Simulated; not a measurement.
# CaO: optics and band edges

What do the bands imply for light and for carriers? Levels are solved on a fine mesh after the ground state. Runs: cell and atoms relaxed (PAW); reference run (PAW); unstrained (PAW); all lengths changed by -0.5 % (PAW); all lengths changed by +0.5 % (PAW); z strained by -0.5 %, x and y held (PAW); z strained by +0.5 %, x and y held (PAW); equal xy, yz and zx engineering shears of -0.5 % (PAW); equal xy, yz and zx engineering shears of +0.5 % (PAW); atom 1 moved by (0.010, 0.010, 0.010) Å (PAW); atom 1 moved by (-0.010, -0.010, -0.010) Å (PAW).

Method: DFT r²SCAN, frozen-core PAW, scalar-relativistic unless said.

## Step 1: The starting structure

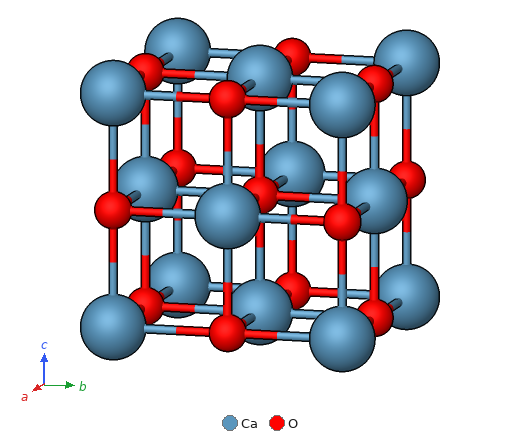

Start, viewed slightly off an axis; calcium blue, oxygen red. Atoms on the faces are drawn again on the opposite ones. The cell drawn here is the conventional one.

Coordinates:

```
Ca O
1.0
     0.00000    2.40650    2.40650
     2.40650    0.00000    2.40650
     2.40650    2.40650    0.00000
Ca O
1 1
Direct
  0.00000 0.00000 0.00000
  0.50000 0.50000 0.50000
```

Cartesian axes are those of the input's lattice vectors. The structure goes back to a database entry.

## Step 2: Cell and atoms relaxed, PAW

input.yaml reads:

```yaml
crystal:
  lattice:
    - [0.0, 2.4065, 2.4065]
    - [2.4065, 0.0, 2.4065]
    - [2.4065, 2.4065, 0.0]
  atoms:
    - { symbol: Ca, position: [0.0, 0.0, 0.0] }
    - { symbol: O, position: [0.5, 0.5, 0.5] }
kpoints:
  mp_grid: { grid: [14, 14, 14] }
scf:
  occupations: { method: fermi_dirac, width: 0.08 }
hamiltonian:
  xc: r2scan
  pseudopotentials: { kind: paw }
relax:
  f_tol: 0.002
  max_steps: 80
  cell: {}
output:
  forces: true
  stress: true
```

On the command line:

```console
dft run input.yaml --threads 1 --pin off --max-ram 3072MiB --backend cpu --events-out ev --progress --plain --runs-dir out
```

Output:

```text
Engine: dft
Pseudopotentials: kind: paw
Pseudopotential: Ca, paw, valence charge 10, recommended cutoff 500 eV (meta_gga), Ca.paw
Pseudopotential: O, paw, valence charge 6, recommended cutoff 500 eV (meta_gga), O.paw
Functional definition: r2SCAN
  parameter k0 = 0.174
  parameter k1 = 0.065
  parameter a1 = 4.9479
  exchange = r2scan_x(k0 = k0, k1 = k1, a1 = a1)
  correlation = r2scan_c
Crystal: 2 atoms, lattice volume = 27.873 Å³
Basis set: ecut = 500 eV, 725 PW (Γ), exchange–correlation on 100×100×100 points (64 copies of the dense FFT grid, shifted against one another)
Bands: 12, of which v1, the nominal top of the filled ones, is band 8 counted from 1 (7 counted from 0)
Symmetry: 48 space group operations
Space group: Fm-3m (ITA 225), of the structure as read, at distance tolerance 3.0e-5 Å
k-points: 104 of 2744
Non-local potential: Ca, projectors of the file, l = 0: 3, l = 1: 2, l = 2: 2
Non-local potential: O, projectors of the file, l = 0: 2, l = 1: 2, l = 2: 1
PAW form: soft (Blöchl's): semilocal exchange-correlation on the pseudo side does not see the compensation charge
PAW frozen core: Ca, regenerated for the run's functional (the file was generated under x = pbe(κ = 0.804, μ = 0.2195149727645171), c = pbe(β = 0.06672455060314922))
PAW frozen core: O, regenerated for the run's functional (the file was generated under x = pbe(κ = 0.804, μ = 0.2195149727645171), c = pbe(β = 0.06672455060314922))
PAW one-centre angular grid: Ca, 302 points (default); XC on 160 Gauss nodes
PAW one-centre angular grid: O, 302 points (default); XC on 160 Gauss nodes
Initial density: superposition of atomic densities (neutral atoms: chi_scale 0, normalization atom), corrected by the library's trained network
Initial wavefunctions: pseudopotential atomic-orbital guess
Functional: x = r2scan, c = r2scan; τ floored in thin density (d = 2e-4 eV/Å³)
SCF iter   1: F=—  HF=-2394.020486 eV  |F-HF|=—  |Δ(HF+E_count)|=         —  Δρ=1.09e-2  dr2=4.11e-2  dr2_τ=6.02e-2  ethr=1.77e-3  ⟨swp⟩=7.1  Hψ=8826  notcnv=0
preconditioner: auto → none  [insulator: Δε(μ)=4.464 eV  Ē_g=19.265 eV  σ=0.080 eV  W_gap=1.00  n_scr=8 (ndim 8)  ℏωp=26.3 eV  f_vac=0.000  D(μ)=0.00/eV (n_scr^D=0)  ε∞_Penn≈2.9]
SCF iter   2: F=—  HF=-2394.097086 eV  |F-HF|=—  |Δ(HF+E_count)|=   7.66e-2  Δρ=1.02e-2  dr2=1.72e-2  dr2_τ=3.95e-3  ethr=2.57e-4  ⟨swp⟩=2.0  Hψ=2920  notcnv=0
SCF iter   3: F=—  HF=-2394.093136 eV  |F-HF|=—  |Δ(HF+E_count)|=   3.95e-3  Δρ=2.53e-3  dr2=8.84e-4  dr2_τ=8.80e-5  ethr=1.07e-4  ⟨swp⟩=2.0  Hψ=1887  notcnv=0
SCF iter   4: F=—  HF=-2394.093011 eV  |F-HF|=—  |Δ(HF+E_count)|=   1.24e-4  Δρ=4.88e-4  dr2=2.04e-5  dr2_τ=7.57e-6  ethr=5.52e-6  ⟨swp⟩=2.8  Hψ=2024  notcnv=0
SCF iter   5: F=—  HF=-2394.093017 eV  |F-HF|=—  |Δ(HF+E_count)|=   5.24e-6  Δρ=7.08e-5  dr2=3.96e-7  dr2_τ=1.20e-7  ethr=1.28e-7  ⟨swp⟩=2.0  Hψ=1565  notcnv=0
SCF iter   6: F=-2394.093017 eV  HF=-2394.093017 eV  |F-HF|=4.78e-9  |Δ(HF+E_count)|=   4.21e-7  Δρ=8.81e-6  dr2=8.71e-9  dr2_τ=2.27e-9  ethr=6.25e-10  ⟨swp⟩=4.0  Hψ=4162  notcnv=0
SCF 1 converged in 6 iterations: F = -2394.093017 eV  dr2 = 8.71e-9
relax step   1: F+E_penalty+E_count = -2394.09301717 eV  Δ(F+E_penalty+E_count) = +0.000e0 eV  max|allowed force component| = 6.469e-29 eV/Å  Δτ_max = 0.0000 Å  P = -1.294 GPa  Ω = 27.873 Å³  (6 SCF iters, dr2 threshold 1.00e-7 eV, accepted)
Crystal: 2 atoms, lattice volume = 27.488 Å³
Initial density: handed on by an earlier stage of this run
Initial wavefunctions: those handed on with the density
iter 1 solved again at ethr=8.08e-7 eV; its pass at ethr=3.10e-3 eV (dr2=1.29e-4 eV) is discarded
SCF iter   1: F=—  HF=-2394.091941 eV  |F-HF|=—  |Δ(HF+E_count)|=         —  Δρ=6.95e-4  dr2=1.12e-4  dr2_τ=2.43e-3  ethr=8.08e-7  ⟨swp⟩=2.0  Hψ=8616  notcnv=0
automatic band count: iteration 1 solves 11 bands in place of 12: the levels show a gap, and the empty bands left out lie too high to hold charge; the band table lists the bands solved (type scf.n_extra_bands for more)
preconditioner: auto → none  [insulator: Δε(μ)=4.203 eV  Ē_g=18.799 eV  σ=0.080 eV  W_gap=1.00  n_scr=8 (ndim 8)  ℏωp=26.5 eV  f_vac=0.000  D(μ)=0.00/eV (n_scr^D=0)  ε∞_Penn≈3.0]
SCF iter   2: F=—  HF=-2394.094360 eV  |F-HF|=—  |Δ(HF+E_count)|=   2.42e-3  Δρ=3.08e-4  dr2=2.59e-5  dr2_τ=4.32e-6  ethr=6.98e-7  ⟨swp⟩=2.0  Hψ=2029  notcnv=0
SCF iter   3: F=—  HF=-2394.094362 eV  |F-HF|=—  |Δ(HF+E_count)|=   1.83e-6  Δρ=2.40e-4  dr2=1.40e-5  dr2_τ=2.09e-6  ethr=1.62e-7  ⟨swp⟩=2.0  Hψ=1793  notcnv=0
SCF iter   4: F=—  HF=-2394.094361 eV  |F-HF|=—  |Δ(HF+E_count)|=   1.48e-6  Δρ=5.34e-5  dr2=3.87e-7  dr2_τ=4.26e-8  ethr=8.77e-8  ⟨swp⟩=2.0  Hψ=1488  notcnv=0
SCF iter   5: F=-2394.094361 eV  HF=-2394.094361 eV  |F-HF|=1.79e-8  |Δ(HF+E_count)|=   1.18e-7  Δρ=1.50e-5  dr2=6.11e-8  dr2_τ=2.02e-8  ethr=1.25e-9  ⟨swp⟩=4.0  Hψ=4056  notcnv=0
SCF 2 converged in 5 iterations: F = -2394.094361 eV  dr2 = 6.11e-8
relax step   2: F+E_penalty+E_count = -2394.09436075 eV  Δ(F+E_penalty+E_count) = -1.344e-3 eV  max|allowed force component| = 2.892e-30 eV/Å  Δτ_max = 0.0000 Å  P = +0.301 GPa  Ω = 27.488 Å³  energy of the carried Pulay correction = +1.248e-4 eV  (5 SCF iters, dr2 threshold 2.00e-7 eV, accepted)
Crystal: 2 atoms, lattice volume = 27.560 Å³
iter 1 solved again at ethr=2.51e-8 eV; its pass at ethr=3.10e-3 eV (dr2=4.01e-6 eV) is discarded
SCF iter   1: F=—  HF=-2394.094317 eV  |F-HF|=—  |Δ(HF+E_count)|=         —  Δρ=1.24e-4  dr2=3.29e-6  dr2_τ=8.58e-5  ethr=2.51e-8  ⟨swp⟩=2.0  Hψ=8452  notcnv=0
automatic band count: iteration 1 solves 11 bands in place of 12: the levels show a gap, and the empty bands left out lie too high to hold charge; the band table lists the bands solved (type scf.n_extra_bands for more)
preconditioner: auto → none  [insulator: Δε(μ)=4.198 eV  Ē_g=18.778 eV  σ=0.080 eV  W_gap=1.00  n_scr=8 (ndim 8)  ℏωp=26.5 eV  f_vac=0.000  D(μ)=0.00/eV (n_scr^D=0)  ε∞_Penn≈3.0]
SCF iter   2: F=—  HF=-2394.094403 eV  |F-HF|=—  |Δ(HF+E_count)|=   8.68e-5  Δρ=5.20e-5  dr2=7.75e-7  dr2_τ=1.22e-7  ethr=2.06e-8  ⟨swp⟩=2.0  Hψ=1976  notcnv=0
SCF iter   3: F=—  HF=-2394.094403 eV  |F-HF|=—  |Δ(HF+E_count)|=   3.53e-8  Δρ=4.13e-5  dr2=4.11e-7  dr2_τ=6.11e-8  ethr=1.25e-9  ⟨swp⟩=4.2  Hψ=3981  notcnv=0
SCF iter   4: F=-2394.094403 eV  HF=-2394.094403 eV  |F-HF|=1.22e-9  |Δ(HF+E_count)|=   4.41e-8  Δρ=9.56e-6  dr2=1.31e-8  dr2_τ=1.54e-9  ethr=1.25e-9  ⟨swp⟩=2.2  Hψ=3946  notcnv=0
SCF 3 converged in 4 iterations: F = -2394.094403 eV  dr2 = 1.31e-8
relax step   3: F+E_penalty+E_count = -2394.09440333 eV  Δ(F+E_penalty+E_count) = -4.258e-5 eV  max|allowed force component| = 1.229e-29 eV/Å  Δτ_max = 0.0000 Å  P = -0.006 GPa  Ω = 27.560 Å³  energy of the carried Pulay correction = +1.014e-4 eV  (4 SCF iters, dr2 threshold 2.00e-7 eV, accepted)
Initial wavefunctions: pseudopotential atomic-orbital guess (no wavefunctions were taken with the density)
iter 1 solved again at ethr=2.88e-6 eV; its pass at ethr=3.10e-3 eV (dr2=4.60e-4 eV) is discarded
SCF iter   1: F=—  HF=-2394.094296 eV  |F-HF|=—  |Δ(HF+E_count)|=         —  Δρ=3.13e-5  dr2=3.80e-8  dr2_τ=9.46e-8  ethr=2.88e-6  ⟨swp⟩=2.2  Hψ=11475  notcnv=0
eigensolver tolerance schedule: the retry pair's looser diagonalisation over-reported the residual by 12114.89 of it (diagonalisation noise at an unbounded share of the residual, at the tolerance the schedule requests for it); recorded, not acted on — ethr = c·dr2/N_el stays at c = 1.0e-1
preconditioner: auto → none  [insulator: Δε(μ)=4.199 eV  Ē_g=19.172 eV  σ=0.080 eV  W_gap=1.00  n_scr=8 (ndim 8)  ℏωp=26.5 eV  f_vac=0.000  D(μ)=0.00/eV (n_scr^D=0)  ε∞_Penn≈2.9]
SCF iter   2: F=—  HF=-2394.094295 eV  |F-HF|=—  |Δ(HF+E_count)|=   2.50e-7  Δρ=1.52e-5  dr2=6.59e-9  dr2_τ=7.31e-9  ethr=2.37e-10  ⟨swp⟩=2.4  Hψ=2156  notcnv=0
SCF iter   3: F=—  HF=-2394.094295 eV  |F-HF|=—  |Δ(HF+E_count)|=   1.36e-8  Δρ=4.07e-6  dr2=1.71e-9  dr2_τ=6.00e-10  ethr=4.12e-11  ⟨swp⟩=2.0  Hψ=1664  notcnv=0
SCF iter   4: F=—  HF=-2394.094295 eV  |F-HF|=—  |Δ(HF+E_count)|=  3.25e-10  Δρ=1.66e-6  dr2=3.39e-10  dr2_τ=1.36e-10  ethr=1.07e-11  ⟨swp⟩=2.0  Hψ=1652  notcnv=0
SCF iter   5: F=-2394.094295 eV  HF=-2394.094295 eV  |F-HF|=4.55e-13  |Δ(HF+E_count)|=  6.50e-11  Δρ=4.27e-7  dr2=1.80e-11  dr2_τ=7.81e-12  ethr=1.00e-12  ⟨swp⟩=4.0  Hψ=5304  notcnv=0
SCF 4 converged in 5 iterations: F = -2394.094295 eV  dr2 = 1.80e-11
relax step   4: F+E_penalty+E_count = -2394.09429546 eV  Δ(F+E_penalty+E_count) = +1.079e-4 eV  max|allowed force component| = 7.445e-30 eV/Å  Δτ_max = 0.0000 Å  P = -0.003 GPa  Ω = 27.560 Å³  stress off target by 2.74e-3 GPa  SCF on the basis re-selected at this cell (its energy is not comparable with the rows above)  (5 SCF iters)
basis re-selected at this cell: Δ(F+E_penalty+E_count) = +1.079e-4 eV, ΔP = +0.003 GPa vs the last step (what re-selecting the basis moved, of the pressure what is left beyond the Pulay correction that the steps carried, after the strain that the cell walked since its last selection, with what the two solves' SCF thresholds leave and, on support functions, any second-order correction that the steps lacked; it is no measure of the basis error at this ecutwfc). This SCF's stress stands 2.74e-3 GPa from its target on what of the cell is left free (relax.cell.stress_tol is 5.00e-2 GPa) and its largest allowed force component is 7.44e-30 eV/Å (relax.f_tol is 2.00e-3 eV/Å): within both
SCF converged after 5 iterations
Free energy (F): -2394.094295 eV
Harris-Foulkes:  -2394.094295 eV  (|F-HF|=4.55e-13)
Internal energy: -2394.094295 eV  (E = F + TS)
E sigma→0 (E₀):  -2394.094295 eV
Fermi energy:    9.592759 eV
--- Per-component energies (eV) ---
  E_band       = -112.900189
  E_kinetic    = 457.213023
  E_local      = -887.295468  (includes V_loc(G=0)·N_el)
  E_nonlocal   = 110.435273
  E_hartree    = 294.474850
  E_xc         = -212.388386
  E_vxc        = -302.836592  (∫ρ·V_xc dr)
  E_paw        = -1023.638025  (= ΣΔE_a)
  E_vpaw       = -98.005839  (= ΣTr[D̂ρ^β])
  E_aug_tail   = 0.001010  (compensation charges beyond the density's cutoff)
  E_vtau       = 18.638634  (kinetic-family band-sum trace: ∫τ·v_τ [+ j·A + Jᵃ·Aᵃ] dr)
  E_ewald      = -1132.643967
  E_core_change = -0.252606  (= ΣΔE_core)
  E_smearing   = -0.000000  (= −TS)
  E_closure    = -0.000000  (closes the sum)
  Σ components = -2394.094295   (vs F -2394.094295, Δ=0.00e0)
--- Forces (eV/Å), atoms counted from 1 ---
  atom   1  Ca    -0.00000000     0.00000000    -0.00000000
  atom   2  O      0.00000000    -0.00000000    -0.00000000
  max |Σ_I F_I| component: 1.35e-29 eV/Å
--- Stress (GPa, compression-positive) ---
       -0.002743      -0.000000      -0.000000
       -0.000000      -0.002743      -0.000000
       -0.000000      -0.000000      -0.002743
  P = ⅓ Tr σ = -0.0027 GPa (-0.027 kbar)
--- Relaxed structure (3 steps of the walk, 3 accepted, 1 SCFs on fresh bases) ---
  F+E_penalty+E_count = -2394.09429546 eV   max|allowed force component| = 7.445e-30 eV/Å   (the final SCF, on the basis selected at the relaxed cell)
  cell:  # Å, volume = 27.5596 Å³
    - [-8.662132455922504e-34, 2.3974402388942315, 2.3974402388942315]
    - [2.3974402388942315, -1.528611609868677e-34, 2.3974402388942315]
    - [2.3974402388942315, 2.3974402388942315, -7.643058049343384e-34]
  atoms:
    - { symbol: Ca, position: [2.667677739992238e-34, -2.2675260789934384e-34, -2.000758304994257e-34] }
    - { symbol: O, position: [0.5, 0.5, 0.5] }
```

It took 20 s on 1 thread of Intel Xeon Platinum 8259CL at 2.50GHz (Skylake/Cascade Lake), shared host; peak memory 0.47 GiB.

The steps of the relaxation:

| step | energy from step 1 (eV/cell) | largest force component (eV/Å) | pressure (GPa) | volume (Å³) |
| --- | --- | --- | --- | --- |
| 1 | 0.0000 | 0.0000 | -1.29 | 27.87 |
| 2 | -0.0013 | 0.0000 | 0.30 | 27.49 |
| 3 | -0.0014 | 0.0000 | -0.01 | 27.56 |
| 4 | -0.0013 | 0.0000 | 0.00 | 27.56 |

Step 1 is the start. Step 4 repeats the geometry before on a plane-wave basis chosen anew for that cell, so the energy can jump there without any move; the table keeps such jumps.

| input's cell | before | after | change |
| --- | --- | --- | --- |
| a (Å) | 3.403 | 3.390 | -0.4 % |
| b (Å) | 3.403 | 3.390 | -0.4 % |
| c (Å) | 3.403 | 3.390 | -0.4 % |
| volume (Å³/atom) | 13.94 | 13.78 | -1.1 % |

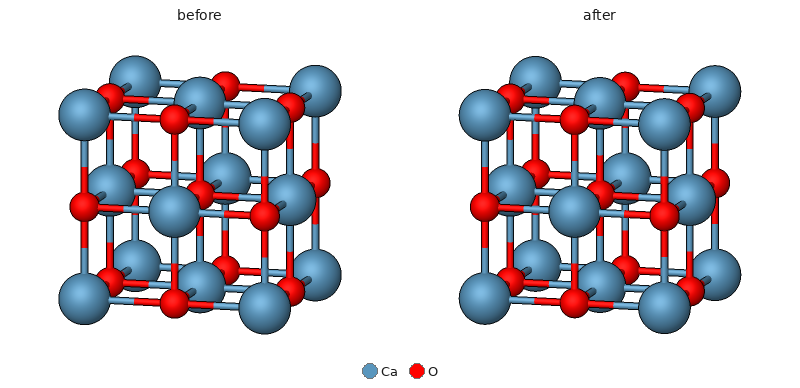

Before and after, at one scale.

[end of part 1 of 3]
